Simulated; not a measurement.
# Thermal expansion of Al

Aluminum (Al) in the cubic space group Fm3̄m; a = 4.014 Å. Computed with PBEsol phonons from the program in the quasi-harmonic approximation.

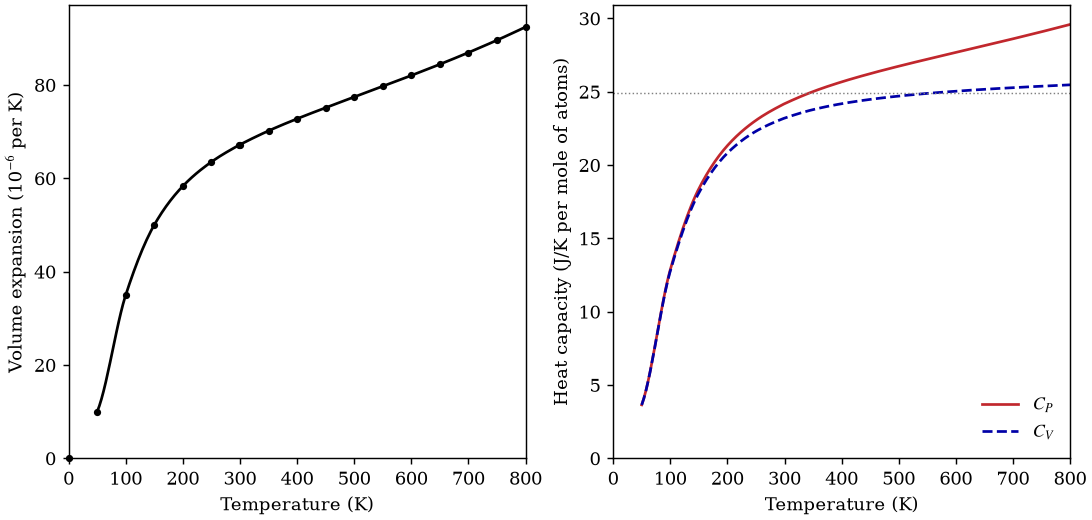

At 300 K the volume grows by 67.2 × 10⁻⁶ per kelvin, which is 22.4 × 10⁻⁶ for a length. At 800 K the heat capacity at constant pressure exceeds that at constant volume by 4.1 J/K per mole of atoms. These are quasi-harmonic values: phonons at several volumes, no other anharmonic effects.

Run time: 8.1 min on 4 threads of Arm Neoverse V1, shared host (DFPT phonons and thermal expansion, PBEsol, Al, 1 atom, k-mesh 20×20×20, cutoff 487.2 eV, q-mesh 4×4×4).
